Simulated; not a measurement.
## Single-point calculation of HfN

System: HfN (I-4m2, 2 atoms in the cell).
Method: DFT, LDA, plane waves, PAW, no spin polarisation.

The structure derives from a Materials Project entry. Some settings of this run were made unusual or wrong on purpose. Figures and captions count atoms from 1; the log counts them from 0 in places.

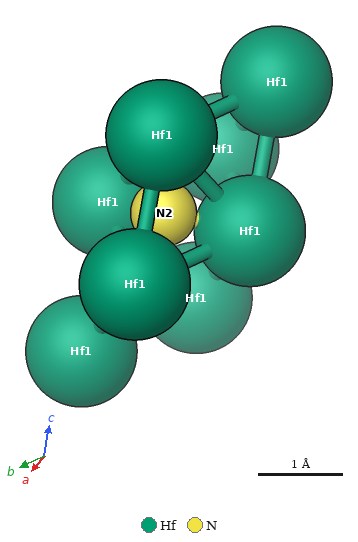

The input geometry (ball-and-stick view of the reduced cell, seen at an oblique angle; atoms are numbered from 1 in the order of the input).

## Input file
```yaml
crystal:
  lattice:
    - [0.0, 1.26655946, 1.29903534]
    - [1.26655946, 0.0, 1.29903534]
    - [1.26655946, 1.26655946, 0.0]
  atoms:
    - { symbol: Hf, position: [0.0, 0.0, 0.0] }
    - { symbol: "N", position: [0.75, 0.75, 0.75] }
basis:
  ecutwfc: 420
kpoints:
  mp_grid: { grid: [16, 16, 16] }
hamiltonian:
  xc: lda
scf:
  occupations: { method: gaussian, width: 0.15 }
  max_iter: 75
output:
  forces: true
  eigenvalues: true
  stress: true
```

Run on 1 thread of Intel Xeon @ 2.70GHz, 189 GiB of memory available, shared host.

Command:
```bash
dft run input.yaml --threads 1 --pin off --max-ram 2560MiB --backend cpu --events-out ev --progress --plain --runs-dir out
```

## The program's output
```
Engine: dft, x86_64-unknown-linux-gnu
Pseudopotentials: kind: paw
Pseudopotential: Hf, paw, valence charge 26, recommended cutoff 420 eV (normal), Hf.paw
Pseudopotential: N, paw, valence charge 5, recommended cutoff 420 eV (normal), N.paw
Functional definition: SPW92
  exchange = slater_x
  correlation = pw_c
Crystal: 2 atoms, lattice volume = 4.168 Å³
Basis set: ecut = 420 eV, 65 PW (Γ)
Bands: 20, of which v1, the nominal top of the filled ones, is band 16 counted from 1 (15 counted from 0)
Symmetry: 8 space group operations
Space group: I-4m2 (ITA 119), of the structure as read, at distance tolerance 1.6e-5 Å
k-points: 349 of 4096 (time reversal used)
Non-local potential: Hf, projectors of the file, l = 0: 3, l = 1: 2, l = 2: 2, l = 3: 3
Non-local potential: N, projectors of the file, l = 0: 2, l = 1: 2, l = 2: 1
PAW form: soft (Blöchl's): semilocal exchange-correlation on the pseudo side does not see the compensation charge
PAW frozen core: Hf, regenerated for the run's functional, and the local potential with it (the file was generated under x = pbe(κ = 0.804, μ = 0.2195149727645171), c = pbe(β = 0.06672455060314922))
PAW frozen core: N, regenerated for the run's functional, and the local potential with it (the file was generated under x = pbe(κ = 0.804, μ = 0.2195149727645171), c = pbe(β = 0.06672455060314922))
PAW one-centre angular grid: Hf, 590 points (default); XC on 64 Gauss nodes
PAW one-centre angular grid: N, 110 points (default); XC on 64 Gauss nodes
Initial density: superposition of atomic densities (neutral atoms: chi_scale 0, normalization atom), corrected by the library's trained network
Initial wavefunctions: pseudopotential atomic-orbital guess
Functional: x = slater, c = lda
SCF iter   1: F=—  HF=-16804.552520 eV  |F-HF|=—  |Δ(HF+E_count)|=         —  Δρ=1.22e1  dr2=2.68e3  ethr=1.77e-3  ⟨swp⟩=27.4  Hψ=117330  notcnv=0  defer=39
preconditioner: auto → LDOS  [metal: Δε(μ)=0.001 eV  Ē_g=26.214 eV  σ=0.150 eV  W_gap=0.01  n_scr=0 (ndim 8)  ℏωp=87.2 eV  f_vac=0.292  D(μ)=2.42/eV (n_scr^D=64)  β→1.0]
SCF iter   2: F=—  HF=-15907.232509 eV  |F-HF|=—  |Δ(HF+E_count)|=    8.97e2  Δρ=5.68e0  dr2=3.99e2  ethr=1.77e-3  ⟨swp⟩=25.1  Hψ=115940  notcnv=4  defer=945
SCF iter   3: F=—  HF=-15849.136943 eV  |F-HF|=—  |Δ(HF+E_count)|=    5.81e1  Δρ=1.20e0  dr2=2.69e1  ethr=1.77e-3  ⟨swp⟩=13.7  Hψ=66535  notcnv=0  defer=173
SCF iter   4: F=—  HF=-15624.722417 eV  |F-HF|=—  |Δ(HF+E_count)|=    2.24e2  Δρ=3.88e-1  dr2=1.54e0  ethr=1.77e-3  ⟨swp⟩=11.2  Hψ=51756  notcnv=0  defer=223
SCF iter   5: F=—  HF=-15623.015788 eV  |F-HF|=—  |Δ(HF+E_count)|=    1.71e0  Δρ=1.55e-1  dr2=3.95e-1  ethr=1.77e-3  ⟨swp⟩=9.6  Hψ=36650  notcnv=0  defer=279
SCF iter   6: F=—  HF=-15622.230536 eV  |F-HF|=—  |Δ(HF+E_count)|=   7.85e-1  Δρ=2.59e-2  dr2=9.36e-3  ethr=1.27e-3  ⟨swp⟩=7.6  Hψ=27539  notcnv=0  defer=282
SCF iter   7: F=—  HF=-15622.225411 eV  |F-HF|=—  |Δ(HF+E_count)|=   5.13e-3  Δρ=5.15e-3  dr2=4.01e-4  ethr=3.02e-5  ⟨swp⟩=4.2  Hψ=19864  notcnv=0  defer=172
SCF iter   8: F=—  HF=-15622.221000 eV  |F-HF|=—  |Δ(HF+E_count)|=   4.41e-3  Δρ=7.10e-4  dr2=6.33e-6  ethr=1.29e-6  ⟨swp⟩=5.7  Hψ=24457  notcnv=0  defer=163
SCF iter   9: F=—  HF=-15622.220940 eV  |F-HF|=—  |Δ(HF+E_count)|=   5.98e-5  Δρ=9.98e-5  dr2=1.02e-7  ethr=2.04e-8  ⟨swp⟩=5.8  Hψ=25612  notcnv=0  defer=162
SCF iter  10: F=—  HF=-15622.220939 eV  |F-HF|=—  |Δ(HF+E_count)|=   1.00e-6  Δρ=1.90e-5  dr2=5.87e-9  ethr=3.23e-10  ⟨swp⟩=22.1  Hψ=91464  notcnv=0
SCF iter  11: F=-15622.220939 eV  HF=-15622.220939 eV  |F-HF|=1.93e-10  |Δ(HF+E_count)|=   3.47e-8  Δρ=6.86e-7  dr2=3.69e-12  ethr=1.89e-11  ⟨swp⟩=9.3  Hψ=46679  notcnv=0
SCF 1 converged in 11 iterations: F = -15622.220939 eV  dr2 = 3.69e-12
  greatest PAW one-centre occupation: 1.248 electrons in one spin orbital (limit 2), on the Hf atom at site 0 (counted from 0), in its partial waves of l = 2
```

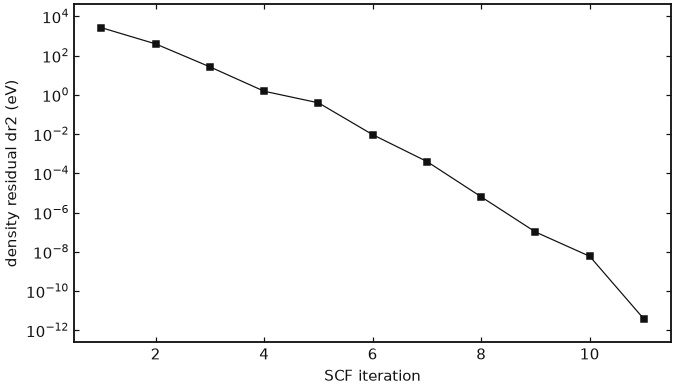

Convergence of the self-consistent field: density residual dr2 against the SCF iteration. The residual falls at every step.

```
SCF converged after 11 iterations
Free energy (F): -15622.220939 eV
Harris-Foulkes:  -15622.220939 eV  (|F-HF|=1.93e-10)
Internal energy: -15622.217584 eV  (E = F + TS)
E sigma→0 (E₀):  -15622.219262 eV
Entropy (-TS):   -0.003355 eV (-1.678 meV/atom)
Fermi energy:    127.524282 eV
--- Per-component energies (eV) ---
  E_band       = 2833.242379
  E_kinetic    = 980.822541
  E_local      = 750.076514  (includes V_loc(G=0)·N_el)
  E_nonlocal   = -1051.728616
  E_hartree    = 737.156753
  E_xc         = -435.323440
  E_vxc        = -441.498154  (∫ρ·V_xc dr)
  E_paw        = -6959.521070  (= ΣΔE_a)
  E_vpaw       = 1121.256444  (= ΣTr[D̂ρ^β])
  E_aug_tail   = 0.000178  (compensation charges beyond the density's cutoff)
  E_ewald      = -9646.237731
  E_core_change = 2.537287  (= ΣΔE_core)
  E_smearing   = -0.003355  (= −TS)
  E_closure    = 0.000000  (closes the sum)
  Σ components = -15622.220939   (vs F -15622.220939, Δ=0.00e0)
--- Forces (eV/Å), atoms counted from 1 ---
  atom   1  Hf    -0.00000000     0.00000000    -0.00000000
  atom   2  N      0.00000000    -0.00000000     0.00000000
  max |Σ_I F_I| component: 9.71e-17 eV/Å
--- Stress (GPa, compression-positive) ---
    16567.817471       0.000000       0.000000
        0.000000   16567.817471       0.000000
        0.000000       0.000000   16890.525746
  P = ⅓ Tr σ = 16675.3869 GPa (166753.869 kbar)
--- Band table (eV; the first three rows and the last of 349) ---
  k-point 0: bands = ["27.9652", "82.6743", "83.6665", "83.6665", "90.6655", "90.8398", "90.8398", "90.8963", "100.7257", "100.7892", "100.7892", "101.2121", "101.4524", "101.4524", "120.3421", "120.6220", "123.4629", "129.9850", "138.1423", "141.2159"]
  k-point 1: bands = ["28.1352", "80.8161", "82.4584", "83.0273", "90.5129", "91.4345", "91.4537", "92.1992", "100.1734", "100.2462", "100.7893", "101.7413", "102.1335", "102.1809", "119.9710", "121.2087", "122.5729", "130.2238", "138.7223", "141.3932"]
  k-point 2: bands = ["28.7316", "76.0172", "80.8831", "81.6264", "90.5645", "92.5610", "92.7327", "93.6943", "99.5171", "99.6819", "100.7995", "102.7116", "103.1696", "103.2922", "118.8532", "120.8158", "123.1543", "131.1923", "138.2743", "144.6744"]
  k-point 348: bands = ["42.4473", "53.4332", "66.5455", "66.5455", "87.1558", "88.0769", "97.8845", "99.3691", "99.4990", "99.4990", "100.1356", "100.7222", "100.7222", "128.5638", "128.5638", "142.3260", "144.3229", "150.8837", "150.8837", "158.2411"]
```

## What the run reported

```tsv
quantity	value
outcome	converged
space group (tolerance 0.01 Å)	I-4m2 (119)
electrons treated	31
free energy	−15622.2209 eV
Fermi energy	127.524 eV
gap on the k-point mesh	none (metallic)
pressure	16675.39 GPa
largest force (length of the vector)	under 0.001 eV/Å
wall time	30 s
peak memory	0.36 GiB
```

This input holds a deliberate fault: a lattice far too small (`crystal.lattice`). The atoms are squeezed together and the pressure is enormous. The run converged all the same; its numbers are those of the faulty input and shouldn't be used.
